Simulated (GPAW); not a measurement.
# Dielectric function and optical constants of BaF2 (Frankdicksonite)

Aim: the dielectric function of BaF2 (Frankdicksonite), and the optical constants that follow from it.

Calculated with GPAW 26.7.0; DFT, PBE, plane-wave PAW (GPAW data sets), scalar-relativistic, RPA, optical limit.

### 1. The structure

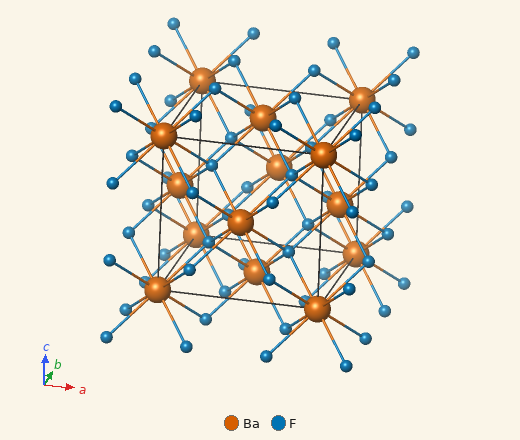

The starting structure, seen slightly off an axis (barium orange, fluorine blue). This picture shows the conventional cell, with its axes. Some periodic images of atoms are drawn too.

Structure file:

```cif
data_structure
_symmetry_space_group_name_H-M 'P 1'
_symmetry_Int_Tables_number 1
_cell_length_a 4.3841
_cell_length_b 4.3841
_cell_length_c 4.3841
_cell_angle_alpha 60.000
_cell_angle_beta 60.000
_cell_angle_gamma 60.000
_cell_volume 59.58
loop_
_atom_site_label
_atom_site_type_symbol
_atom_site_fract_x
_atom_site_fract_y
_atom_site_fract_z
_atom_site_occupancy
Ba1 Ba 0.00000 0.00000 0.00000 1
F2 F 0.75000 0.75000 0.75000 1
F3 F 0.25000 0.25000 0.25000 1
```

### 2. Bands for the response

The response needs many more empty bands than the density does.

This step: DFT, PBE, plane-wave PAW (GPAW data sets), scalar-relativistic, bands at fixed density (GPAW 26.7.0).

Input file nscf.py:

```python
from ase.dft.bandgap import bandgap
from gpaw import GPAW, FermiDirac

calc = GPAW('gs.gpw').fixed_density(kpts={'size': (9, 9, 9), 'gamma': True}, nbands=52, convergence={'bands': 46},
                                    occupations=FermiDirac(0.001), txt='nscf.txt')
print('gap (eV)', bandgap(calc, output=None)[0])
print('direct gap (eV)', bandgap(calc, direct=True, output=None)[0])
print('top band over the Fermi level (eV)', min(calc.get_eigenvalues(kpt=k)[45] for k in range(len(calc.get_ibz_k_points()))) - calc.get_fermi_level())
calc.write('full.gpw', mode='all')
```

On the command line:

```sh
$ OMP_NUM_THREADS=1 python nscf.py
```

Numbers of over 12 decimals in the logs are rounded to 6 here.

The program printed:

```text
Diagonalizing LCAO Hamiltonian
Converting LCAO to pw mode
convergence criteria:
- Maximum integral of absolute [eigenst]ate change: 4e-08 eV^2 / valence electron
maximum number of iterations: 150

SCF iterations
|iter     |      energy | eigst |  dens |
|iter:   1||             | +3.71 |       |
|iter:   2||             | +2.44 |       |
|iter:   3||             | +1.50 |       |
|iter:   4||             | +0.32 |       |
|iter:   5||             | -0.77 |       |
|iter:   6||             | -1.85 |       |
|iter:   7||             | -2.78 |       |
|iter:   8||             | -3.79 |       |
|iter:   9||             | -4.52 |       |
|iter:  10||             | -4.96 |       |
|iter:  11||             | -5.24 |       |
|iter:  12||             | -5.38 |       |
|iter:  13||             | -6.20 |       |
|iter:  14||             | -6.80 |       |
|iter:  15||             | -7.07 |       |
|iter:  16||             | -7.21 |       |
|iter:  17||             | -7.36 |       |
|iter:  18||             | -7.57c|       |
SCF steps: 18
  __  _  _
 | _ |_)|_||  |
 |__||  | ||/\| - 26.7.0

Versions:
  Python: 3.12.14
  ASE:    3.29.0
  Numpy:  2.5.5
  Scipy:  1.18.1
  Libxc:  7.0.0

Input parameters:
  mode=PW(ecut=550.0),
  convergence={'bands': 46},
  gpts=array([24, 24, 24]),
  kpts=MonkhorstPack(size=(9, 9, 9), gamma=True),
  maxiter=150,
  nbands=52,
  occupations=Occupations(name='fermi-dirac', width=0.001, fixmagmom=False),
  parallel={},
  xc=XC(name='PBE')

--- standard output ---
gap (eV) 6.778602
direct gap (eV) 6.865469
top band over the Fermi level (eV) 35.079457
```

Elapsed: 90 s, on 1 thread of Arm Neoverse V1, shared host; peak memory 0.22 GiB.

This step gave:

- gap on the k-mesh: 6.779 eV
- direct gap on the mesh: 6.865 eV

### 3. Dielectric function, RPA

Local fields let the induced charge screen the field inside the cell, which as a rule lowers ε, most along directions where the density is uneven.

This step: DFT, PBE, plane-wave PAW (GPAW data sets), scalar-relativistic, RPA, optical limit (GPAW 26.7.0).

Input file df.py:

```python
from gpaw.response.df import DielectricFunction

df = DielectricFunction('full.gpw', frequencies={'type': 'nonlinear', 'domega0': 0.03, 'omega2': 8},
                        ecut=70,
                        eta=0.12,
                        nbands=46,
                        txt='df.txt')
for direction in ['x']:
    df.get_dielectric_function(xc='RPA', direction=direction, filename=f'df_{direction}.csv')
```

On the command line:

```sh
$ OMP_NUM_THREADS=1 python df.py
```

The program printed:

```text
Using integrator: PointIntegrator
NonLinearFrequencyDescriptor(from 0.000 to 62.602 eV, 493 points)
Nonperiodic BCs:  [False False False]
Using integrator: PointIntegrator
NonLinearFrequencyDescriptor(from 0.000 to 62.602 eV, 493 points)
Nonperiodic BCs:  [False False False]

Calculating chi0 body with:
    Ground state adapter containing:
    Number of spins: 1
    Number of kpoints: 729
    Number of irreducible kpoints: 35
    Number of completely occupied states: 12
    Number of partially occupied states: 12

    Linear response parametrization:
    q_c: [0.0, 0.0, 0.0]
    Number of frequency points: 493
    Planewave cutoff: 70.0
    Number of bands: 46
    Number of planewaves: 65
    Broadening (eta): 0.12

Integrating chi0 body.

Symmetries of q_c:
    Direct symmetries (Uq -> q): 48
    Indirect symmetries (TUq -> q): 0
In total 48 allowed symmetries.

35 groups of equivalent kpoints. 95.198903% reduction.

Integral kind: spectral function

Calculating chi0 optical extensions with:
    Ground state adapter containing:
    Number of spins: 1
    Number of kpoints: 729
    Number of irreducible kpoints: 35
    Number of completely occupied states: 12
    Number of partially occupied states: 12

    Linear response parametrization:
    Number of frequency points: 493
    Planewave cutoff: 70.0
    Number of bands: 46
    Number of planewaves: 65
    Broadening (eta): 0.12
Integrating chi0 head and wings.

Symmetries of q_c:
    Direct symmetries (Uq -> q): 48
    Indirect symmetries (TUq -> q): 0
In total 48 allowed symmetries.

35 groups of equivalent kpoints. 95.198903% reduction.

Integral kind: spectral function wings
```

It took 13 s on 1 thread; peak memory 0.32 GiB.

Read-outs, printed or worked out from the files:

```
electronic dielectric constant ε∞, mean over x, y and z (by symmetry where fewer were run) : 2.251
main peak of Im epsilon, first axis                                                        : 9.796 eV
```

The Im ε, E ∥ x has structure finer than the step of the table below, so its rows give means over 1 eV, whole bins alone (the curve runs from 0 to 14.0 eV). Peaks (eV: height): 9.8: 3.82, 11.9: 2.48.

Values under the direct gap are tails of Lorentzian lines. Im ε, E ∥ x against photon energy; means over each step:

| photon energy (eV) | Im ε, E ∥ x |
| --- | --- |
| 1 | 0.00204 |
| 2 | 0.00434 |
| 3 | 0.00726 |
| 4 | 0.0115 |
| 5 | 0.0186 |
| 6 | 0.0359 |
| 7 | 0.217 |
| 8 | 0.780 |
| 9 | 1.71 |
| 10 | 3.39 |
| 11 | 2.12 |
| 12 | 1.92 |
| 13 | 0.674 |

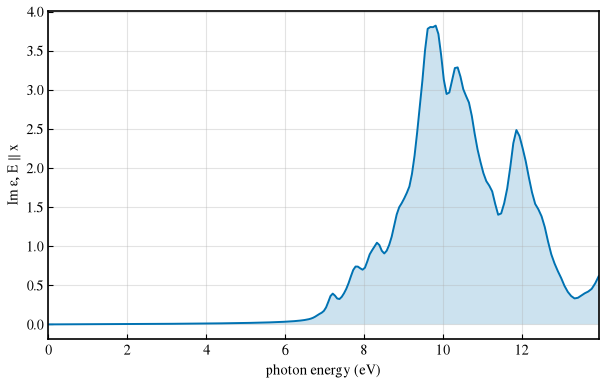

Im ε, E ∥ x, plotted against photon energy.

Table of Re ε, E ∥ x by photon energy:

| photon energy (eV) | Re ε, E ∥ x |
| --- | --- |
| 0 | 2.25 |
| 1 | 2.26 |
| 2 | 2.29 |
| 3 | 2.33 |
| 4 | 2.41 |
| 5 | 2.53 |
| 6 | 2.74 |
| 7 | 3.21 |
| 8 | 3.46 |
| 9 | 3.89 |
| 10 | 1.71 |
| 11 | 0.645 |
| 12 | 0.558 |
| 13 | 0.428 |

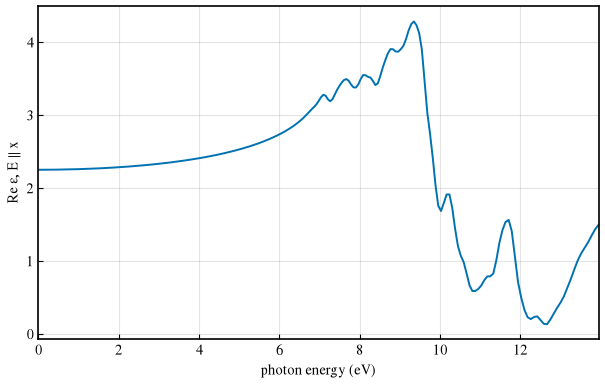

Re ε, E ∥ x against photon energy.

The loss function −Im 1/ε at q → 0, E ∥ x has structure finer than the step of the table below, so its rows give means over 1 eV, whole bins alone (the curve runs from 0 to 14.0 eV). Peaks (eV: height): 11.3: 0.503, 12.9: 1.15.

Values under the direct gap are tails of Lorentzian lines. The loss function −Im 1/ε at q → 0, E ∥ x by energy loss; means over each step:

| energy loss (eV) | loss function −Im 1/ε at q → 0, E ∥ x |
| --- | --- |
| 1 | 4.0e-4 |
| 2 | 8.3e-4 |
| 3 | 0.00133 |
| 4 | 0.00197 |
| 5 | 0.00289 |
| 6 | 0.00471 |
| 7 | 0.0208 |
| 8 | 0.0613 |
| 9 | 0.0870 |
| 10 | 0.213 |
| 11 | 0.416 |
| 12 | 0.455 |
| 13 | 0.801 |

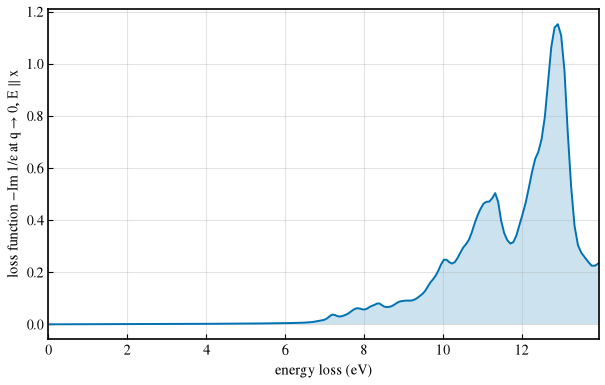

Loss function −Im 1/ε at q → 0, E ∥ x, plotted against energy loss.

The reflectivity at normal incidence, E ∥ x has structure finer than the step of the table below, so its rows give means over 1 eV, whole bins alone (the curve runs from 0 to 14.0 eV). Peaks (eV: height): 9.8: 19.4, 10.4: 18.3, 12.1: 17.0.

Reflectivity at normal incidence, E ∥ x against photon energy; means over each step:

| photon energy (eV) | reflectivity at normal incidence, E ∥ x (%) |
| --- | --- |
| 1 | 4.04 |
| 2 | 4.15 |
| 3 | 4.36 |
| 4 | 4.69 |
| 5 | 5.21 |
| 6 | 6.11 |
| 7 | 7.90 |
| 8 | 9.74 |
| 9 | 13.4 |
| 10 | 18.0 |
| 11 | 13.6 |
| 12 | 13.9 |
| 13 | 7.05 |

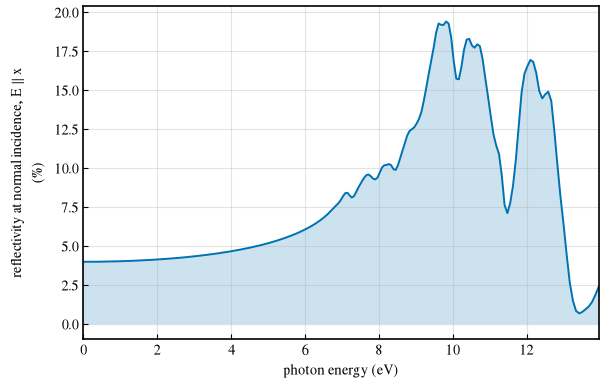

Reflectivity at normal incidence, E ∥ x, plotted against photon energy.

The refractive index n and extinction k by photon energy:

| photon energy (eV) | n | k |
| --- | --- | --- |
| 0 | 1.50 | 0 |
| 1 | 1.50 | 6.8e-4 |
| 2 | 1.51 | 0.00143 |
| 3 | 1.53 | 0.00236 |
| 4 | 1.55 | 0.00366 |
| 5 | 1.59 | 0.00576 |
| 6 | 1.65 | 0.0103 |
| 7 | 1.79 | 0.0514 |
| 8 | 1.87 | 0.191 |
| 9 | 2.01 | 0.395 |
| 10 | 1.64 | 0.989 |
| 11 | 1.17 | 0.850 |
| 12 | 1.21 | 0.951 |
| 13 | 0.761 | 0.390 |

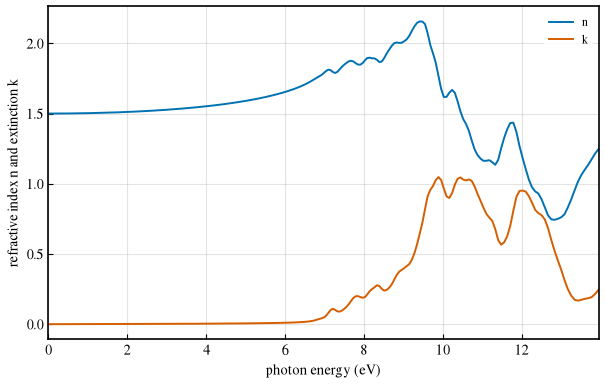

Refractive index n and extinction k against photon energy.

From ε follow the optical constants at some laser and lamp lines:

| wavelength (nm) | n | k | R (%) | 1/α |
| --- | --- | --- | --- | --- |
| 1550 | 1.50 | 0.001 | 4.0 | 229 µm |
| 1064 | 1.50 | 0.001 | 4.1 | 107 µm |
| 633 | 1.51 | 0.001 | 4.1 | 36 µm |
| 532 | 1.52 | 0.002 | 4.2 | 25 µm |
| 450 | 1.52 | 0.002 | 4.3 | 17 µm |
| 405 | 1.53 | 0.002 | 4.4 | 13 µm |
| 193 | 1.70 | 0.015 | 6.7 | 1.0 µm |

Below the direct gap, k and the depth come from the tails of the Lorentzian lines, not from transitions.

### 4. Summary of results

- electronic dielectric constant ε∞, mean over x, y and z (by symmetry where fewer were run) (RPA): 2.25
- main peak of Im epsilon, first axis: 9.80 eV

At this level (PBE, RPA) BaF2 has ε∞ = 2.25 and n = 1.50 at 1550 nm, and Im ε peaks at 9.8 eV. On the mesh the gap is 6.78 eV and the least direct gap 6.87 eV, so on this mesh the band edges lie at different points. Local fields change the static value along x from 2.47 to 2.25 (-9 %). Distinct maxima of Im ε, read by a parabola through the highest points, lie at 9.80 eV (3.8), 10.35 eV (3.3) and 11.88 eV (2.5). Excitons and phonon-assisted transitions are missing; PBE gaps are as a rule too small, which pulls the onset down and ε∞ up. Spin-orbit coupling is left out although heavy atoms are present. The sum runs over mesh points, so small or evenly spaced maxima can still be ripples of the mesh. In this version of GPAW the matrix elements of the optical limit are incomplete, which can lower ε − 1 by up to a tenth where first-row anions or d states rule, and shift it by more in d metals.

[Machine, clock and banner lines and Python warnings are left out of the logs.]

[Logs are printed without paths, hosts, clocks, repeated set-up lines and the standing remarks that a program may print on its own settings, such as how far it seeks lower states.]

[Hosts, paths, dates, database ids (printed as entryN), source tags and the programs' standing remarks are cut or masked in the printed files.]
